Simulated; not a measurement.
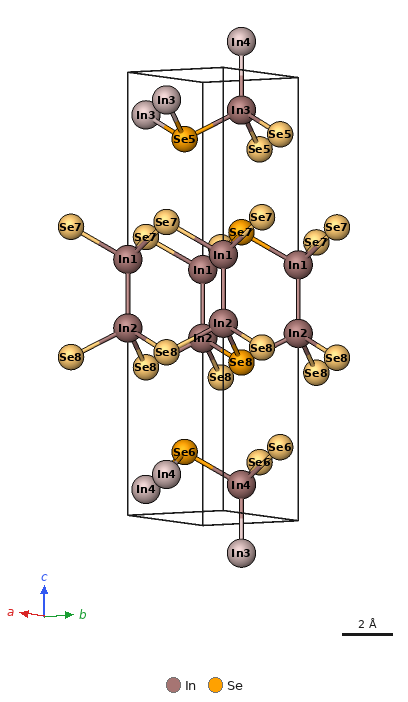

**Figure 1.** The input geometry (ball-and-stick view of the cell of the calculation, seen at an oblique angle; neighbours outside the cell are drawn fainter; atoms are numbered from 1 in the order of the input). Near neighbours in the crystal (not all of them lie inside the picture): In has 1 In at 2.79 Å and 3 Se at 2.65 Å; Se has 3 In at 2.65 Å.

## InSe: single-point calculation

InSe (P-6m2, 8 atoms in the cell), computed with DFT r2SCAN, scalar-relativistic, plane waves, PAW; levels and slopes on a dense k mesh at the converged density, no spin polarisation.

The structure derives from a Materials Project entry. Figures and captions count atoms from 1; the log counts them from 0 in places.

The input
```yaml
crystal:
  lattice:
    - [4.04732932, 0.0, 0.0]
    - [-2.02366466, 3.50509, 0.0]
    - [0.0, 0.0, 18.05206491]
  atoms:
    - { symbol: In, position: [0.0, 0.0, 0.57739368] }
    - { symbol: In, position: [0.0, 0.0, 0.42260632] }
    - { symbol: In, position: [0.33333333, 0.66666667, 0.92260951] }
    - { symbol: In, position: [0.33333333, 0.66666667, 0.07739049] }
    - { symbol: Se, position: [0.66666667, 0.33333333, 0.85300007] }
    - { symbol: Se, position: [0.66666667, 0.33333333, 0.14699993] }
    - { symbol: Se, position: [0.33333333, 0.66666667, 0.64701572] }
    - { symbol: Se, position: [0.33333333, 0.66666667, 0.35298428] }
basis:
  ecutwfc: 500
kpoints:
  mp_grid: { grid: [12, 12, 4] }
hamiltonian:
  xc: r2scan
scf:
  occupations: { method: gaussian, width: 0.05 }
output:
  forces: true
  eigenvalues: true
  eigenstates:
    nscf_kmesh: { grid: [30, 30, 6] }
    top_band: c6
    de_dk: true
    localisation: true
  stress: true
checkpoint:
  write: ck
  compress: false
  write_wavefunctions: false
  write_every: 100000
```

Launch command:
```bash
dft run input.yaml --threads 2 --pin off --max-ram 5120MiB --backend cpu --events-out ev --progress --plain --runs-dir out
```

The program's output
```
Engine: dft, x86_64-unknown-linux-gnu
Pseudopotentials: kind: paw
Pseudopotential: In, paw, valence charge 13, recommended cutoff 500 eV (meta_gga), In.paw
Pseudopotential: Se, paw, valence charge 16, recommended cutoff 500 eV (meta_gga), Se.paw
Functional definition: r2SCAN
  parameter k0 = 0.174
  parameter k1 = 0.065
  parameter a1 = 4.9479
  exchange = r2scan_x(k0 = k0, k1 = k1, a1 = a1)
  correlation = r2scan_c
Crystal: 8 atoms, lattice volume = 256.091 Å³
Basis set: ecut = 500 eV, 6563 PW (Γ), exchange–correlation on 120×120×540 points (64 copies of the dense FFT grid, shifted against one another)
Bands: 70, of which v1, the nominal top of the filled ones, is band 58 counted from 1 (57 counted from 0)
Symmetry: 12 space group operations
Space group: P-6m2 (ITA 187), of the structure as read, at distance tolerance 6.4e-5 Å
k-points: 57 of 576 (time reversal used)
Non-local potential: In, projectors of the file, l = 0: 2, l = 1: 2, l = 2: 2, l = 3: 2
Non-local potential: Se, projectors of the file, l = 0: 2, l = 1: 2, l = 2: 3, l = 3: 1
PAW form: soft (Blöchl's): semilocal exchange-correlation on the pseudo side does not see the compensation charge
PAW frozen core: In, regenerated for the run's functional (the file was generated under x = pbe(κ = 0.804, μ = 0.2195149727645171), c = pbe(β = 0.06672455060314922))
PAW frozen core: Se, regenerated for the run's functional (the file was generated under x = pbe(κ = 0.804, μ = 0.2195149727645171), c = pbe(β = 0.06672455060314922))
PAW one-centre angular grid: In, 590 points (default); XC on 289 of its mesh's 2783 points in the sphere
PAW one-centre angular grid: Se, 590 points (default); XC on 160 Gauss nodes
Initial density: superposition of atomic densities (neutral atoms: chi_scale 0, normalization atom), corrected by the library's trained network
Initial wavefunctions: pseudopotential atomic-orbital guess
Functional: x = r2scan, c = r2scan; τ floored in thin density (d = 2e-4 eV/Å³)
SCF iter   1: F=—  HF=-44365.195453 eV  |F-HF|=—  |Δ(HF+E_count)|=         —  Δρ=5.54e-3  dr2=7.14e-2  dr2_τ=3.01e-2  ethr=1.77e-3  ⟨swp⟩=6.1  Hψ=15733  notcnv=0  defer=9
preconditioner: auto → Resta (q_TF=auto, 2.391 Å⁻¹)  ε∞=2.9  [insulator: Δε(μ)=1.124 eV  Ē_g=14.678 eV  σ=0.050 eV  W_gap=1.00  n_scr=66 (ndim 8)  ℏωp=20.2 eV  f_vac=0.167  D(μ)=0.00/eV (n_scr^D=0)  ε∞_Penn≈2.9]
SCF iter   2: F=—  HF=-44365.218552 eV  |F-HF|=—  |Δ(HF+E_count)|=   2.31e-2  Δρ=2.38e-3  dr2=1.10e-2  dr2_τ=4.59e-4  ethr=6.16e-5  ⟨swp⟩=2.4  Hψ=7251  notcnv=0  defer=426
SCF iter   3: F=—  HF=-44365.218756 eV  |F-HF|=—  |Δ(HF+E_count)|=   2.04e-4  Δρ=6.55e-4  dr2=1.20e-3  dr2_τ=4.02e-5  ethr=9.49e-6  ⟨swp⟩=2.0  Hψ=5583  notcnv=0  defer=426
SCF iter   4: F=—  HF=-44365.218876 eV  |F-HF|=—  |Δ(HF+E_count)|=   1.20e-4  Δρ=1.81e-4  dr2=1.18e-4  dr2_τ=3.87e-6  ethr=1.03e-6  ⟨swp⟩=3.0  Hψ=6870  notcnv=0  defer=426
SCF iter   5: F=—  HF=-44365.218894 eV  |F-HF|=—  |Δ(HF+E_count)|=   1.80e-5  Δρ=5.30e-5  dr2=1.16e-5  dr2_τ=2.64e-7  ethr=1.01e-7  ⟨swp⟩=3.0  Hψ=6870  notcnv=0  defer=426
SCF iter   6: F=—  HF=-44365.218902 eV  |F-HF|=—  |Δ(HF+E_count)|=   7.50e-6  Δρ=1.68e-5  dr2=1.66e-6  dr2_τ=1.97e-8  ethr=1.00e-8  ⟨swp⟩=2.1  Hψ=5411  notcnv=0  defer=426
SCF iter   7: F=—  HF=-44365.219025 eV  |F-HF|=—  |Δ(HF+E_count)|=   1.24e-4  Δρ=5.32e-6  dr2=9.86e-8  dr2_τ=7.39e-9  ethr=1.44e-9  ⟨swp⟩=3.0  Hψ=6882  notcnv=0  defer=426
SCF iter   8: F=—  HF=-44365.219025 eV  |F-HF|=—  |Δ(HF+E_count)|=   1.02e-7  Δρ=1.81e-6  dr2=9.64e-9  dr2_τ=1.42e-9  ethr=8.50e-11  ⟨swp⟩=2.0  Hψ=5730  notcnv=0  defer=426
SCF iter   9: F=—  HF=-44365.219025 eV  |F-HF|=—  |Δ(HF+E_count)|=   5.12e-9  Δρ=3.94e-7  dr2=1.07e-9  dr2_τ=3.01e-11  ethr=8.31e-12  ⟨swp⟩=2.0  Hψ=6870  notcnv=0  defer=426
SCF iter  10: F=—  HF=-44365.219025 eV  |F-HF|=—  |Δ(HF+E_count)|=  4.73e-10  Δρ=2.15e-7  dr2=3.83e-10  dr2_τ=1.27e-11  ethr=1.00e-12  ⟨swp⟩=2.0  Hψ=6870  notcnv=0  defer=426
SCF iter  11: F=—  HF=-44365.219025 eV  |F-HF|=—  |Δ(HF+E_count)|=  5.09e-11  Δρ=5.78e-8  dr2=1.22e-11  dr2_τ=8.89e-13  ethr=1.00e-12  ⟨swp⟩=2.0  Hψ=4105  notcnv=0  defer=426
SCF iter  12: F=-44365.219025 eV  HF=-44365.219025 eV  |F-HF|=1.46e-11  |Δ(HF+E_count)|=  2.91e-11  Δρ=1.59e-8  dr2=1.25e-12  dr2_τ=5.01e-14  ethr=1.00e-12  ⟨swp⟩=11.3  Hψ=20756  notcnv=0
SCF 1 converged in 12 iterations: F = -44365.219025 eV  dr2 = 1.25e-12
  greatest PAW one-centre occupation: 1.000 electrons in one spin orbital (limit 2), on the Se atom at site 7 (counted from 0), in its partial waves of l = 2
```

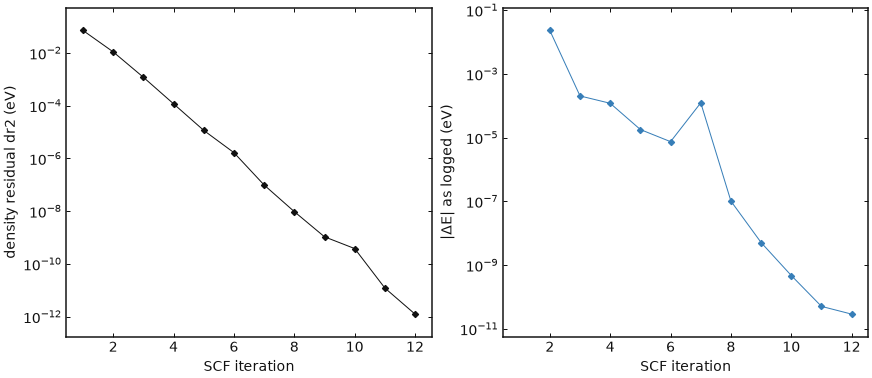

**Figure 2.** Convergence of the self-consistent field: density residual dr2 and size of the energy change against the SCF iteration. The residual falls at every step.

```
NSCF: frozen V_eff on 364 k-points
SCF converged after 12 iterations
Free energy (F): -44365.219025 eV
Harris-Foulkes:  -44365.219025 eV  (|F-HF|=1.46e-11)
Internal energy: -44365.219025 eV  (E = F + TS)
E sigma→0 (E₀):  -44365.219025 eV
Fermi energy:    6.246220 eV
--- Per-component energies (eV) ---
  E_band       = -2033.540193
  E_kinetic    = 1443.954980
  E_local      = -16975.631160  (includes V_loc(G=0)·N_el)
  E_nonlocal   = -909.616016
  E_hartree    = 7815.231299
  E_xc         = -1194.686779
  E_vxc        = -846.912184  (∫ρ·V_xc dr)
  E_paw        = -24439.596367  (= ΣΔE_a)
  E_vpaw       = -426.425651  (= ΣTr[D̂ρ^β])
  E_aug_tail   = -0.000797  (compensation charges beyond the density's cutoff)
  E_vtau       = 50.628042  (kinetic-family band-sum trace: ∫τ·v_τ [+ j·A + Jᵃ·Aᵃ] dr)
  E_ewald      = -10101.677288
  E_core_change = -3.196898  (= ΣΔE_core)
  E_smearing   = -0.000000  (= −TS)
  E_closure    = -0.000000  (closes the sum)
  Σ components = -44365.219025   (vs F -44365.219025, Δ=0.00e0)
--- Forces (eV/Å), atoms counted from 1 ---
  atom   1  In    -0.00000000    -0.00000000     0.02350983
  atom   2  In    -0.00000000    -0.00000000    -0.02350983
  atom   3  In    -0.00000000    -0.00000000    -0.02295191
  atom   4  In    -0.00000000    -0.00000000     0.02295191
  atom   5  Se     0.00000000     0.00000000    -0.02930141
  atom   6  Se     0.00000000     0.00000000     0.02930141
  atom   7  Se     0.00000000     0.00000000     0.02878123
  atom   8  Se     0.00000000     0.00000000    -0.02878123
  max |Σ_I F_I| component: 1.13e-16 eV/Å
--- Stress (GPa, compression-positive) ---
       -0.165153       0.000000       0.000000
       -0.000000      -0.165153       0.000000
        0.000000       0.000000      -0.102622
  P = ⅓ Tr σ = -0.1443 GPa (-1.443 kbar)
--- Band table (eV; the first three rows and the last of 57) ---
  k-point 0: bands = ["-42.2606", "-42.2606", "-42.2606", "-42.2606", "-42.2556", "-42.2556", "-42.2556", "-42.2556", "-42.2273", "-42.2273", "-42.2273", "-42.2273", "-42.2222", "-42.2222", "-42.2222", "-42.2222", "-42.2141", "-42.2141", "-42.2091", "-42.2091", "-9.3854", "-9.3810", "-9.1916", "-9.1916", "-9.1872", "-9.1872", "-9.1047", "-9.1047", "-9.1003", "-9.1003", "-9.0908", "-9.0908", "-9.0863", "-9.0863", "-8.9020", "-8.9020", "-8.8975", "-8.8975", "-8.8900", "-8.8849", "-7.8721", "-7.7945", "-7.7176", "-7.6367", "-0.3110", "-0.1539", "1.9540", "2.4531", "4.5500", "4.5500", "4.5972", "4.5972", "4.6290", "4.6290", "4.6783", "4.6783", "4.7454", "5.6763", "6.8161", "7.5618", "8.4023", "8.4459", "10.5061", "10.5061", "10.5360", "10.5360", "11.8837", "11.8837", "11.9336", "11.9336"]
  k-point 1: bands = ["-42.2606", "-42.2606", "-42.2606", "-42.2606", "-42.2556", "-42.2556", "-42.2556", "-42.2556", "-42.2273", "-42.2273", "-42.2273", "-42.2273", "-42.2222", "-42.2222", "-42.2222", "-42.2222", "-42.2141", "-42.2141", "-42.2091", "-42.2091", "-9.3854", "-9.3810", "-9.1916", "-9.1916", "-9.1872", "-9.1872", "-9.1047", "-9.1047", "-9.1003", "-9.1003", "-9.0908", "-9.0908", "-9.0863", "-9.0863", "-8.9020", "-8.9020", "-8.8975", "-8.8975", "-8.8898", "-8.8851", "-7.8644", "-7.8130", "-7.6986", "-7.6449", "-0.2902", "-0.1794", "2.0210", "2.3710", "4.5544", "4.5544", "4.5847", "4.5847", "4.6418", "4.6418", "4.6736", "4.6736", "4.8669", "5.5031", "6.9676", "7.4744", "8.4120", "8.4424", "10.5104", "10.5104", "10.5316", "10.5316", "11.8910", "11.8910", "11.9264", "11.9264"]
  k-point 2: bands = ["-42.2606", "-42.2606", "-42.2606", "-42.2606", "-42.2556", "-42.2556", "-42.2556", "-42.2556", "-42.2273", "-42.2273", "-42.2273", "-42.2273", "-42.2222", "-42.2222", "-42.2222", "-42.2222", "-42.2141", "-42.2141", "-42.2091", "-42.2091", "-9.3854", "-9.3811", "-9.1916", "-9.1916", "-9.1872", "-9.1872", "-9.1047", "-9.1047", "-9.1003", "-9.1003", "-9.0908", "-9.0908", "-9.0863", "-9.0863", "-8.9020", "-8.9020", "-8.8975", "-8.8975", "-8.8897", "-8.8852", "-7.8446", "-7.8407", "-7.6698", "-7.6657", "-0.2397", "-0.2344", "2.1854", "2.1923", "4.5653", "4.5653", "4.5685", "4.5685", "4.6588", "4.6588", "4.6619", "4.6619", "5.1593", "5.1710", "7.2388", "7.2550", "8.4257", "8.4345", "10.5192", "10.5192", "10.5225", "10.5225", "11.9075", "11.9075", "11.9099", "11.9099"]
  k-point 56: bands = ["-42.2605", "-42.2605", "-42.2605", "-42.2605", "-42.2554", "-42.2554", "-42.2554", "-42.2554", "-42.2273", "-42.2273", "-42.2273", "-42.2273", "-42.2223", "-42.2223", "-42.2223", "-42.2223", "-42.2140", "-42.2140", "-42.2090", "-42.2090", "-9.5098", "-9.5054", "-9.4138", "-9.4094", "-9.3192", "-9.3147", "-9.2078", "-9.2034", "-9.0915", "-9.0871", "-9.0522", "-9.0478", "-9.0427", "-9.0382", "-8.9372", "-8.9366", "-8.9327", "-8.9321", "-8.7310", "-8.7264", "-6.5118", "-6.5072", "-6.4422", "-6.4375", "-0.3642", "-0.3605", "0.4734", "0.4761", "1.9608", "1.9722", "2.2751", "2.2908", "3.3733", "3.3941", "3.7600", "3.8493", "4.0830", "4.1702", "8.0039", "8.0535", "8.6895", "8.7466", "9.5774", "9.6828", "10.6611", "10.8474", "12.0687", "12.0774", "12.9382", "13.0449"]
--- Fermi surface from the table of eigenstates not read: on its mesh, or on one of the eight of every second point, the electrons fill whole bands (an insulator's do; a metal wants a denser output.eigenstates.nscf_kmesh) ---
```

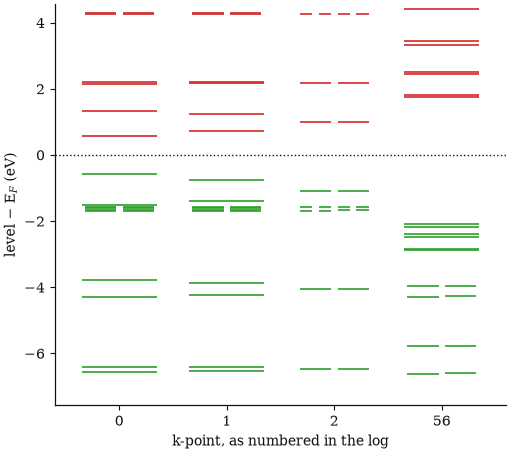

**Figure 3.** Kohn–Sham levels near the Fermi level (dotted) at the few k-points that the log prints; levels within 0.02 eV of each other stand side by side. Among these points the highest filled and lowest empty levels are 1.14 eV apart, which is the gap on the mesh.

Key numbers

- outcome: converged
- space group (tolerance 0.01 Å): P-6m2 (187)
- electrons treated: 116
- free energy: −44365.2190 eV
- Fermi energy: 6.246 eV
- gap on the k-point mesh: 1.14 eV
- pressure: −0.14 GPa
- largest force (length of the vector): 0.029 eV/Å
- hardware: 2 threads of Intel Xeon (Sapphire Rapids), 32 GiB of memory available, shared host
- wall time: 5.9 min (CPU time 12 min)
- peak memory: 3.6 GiB
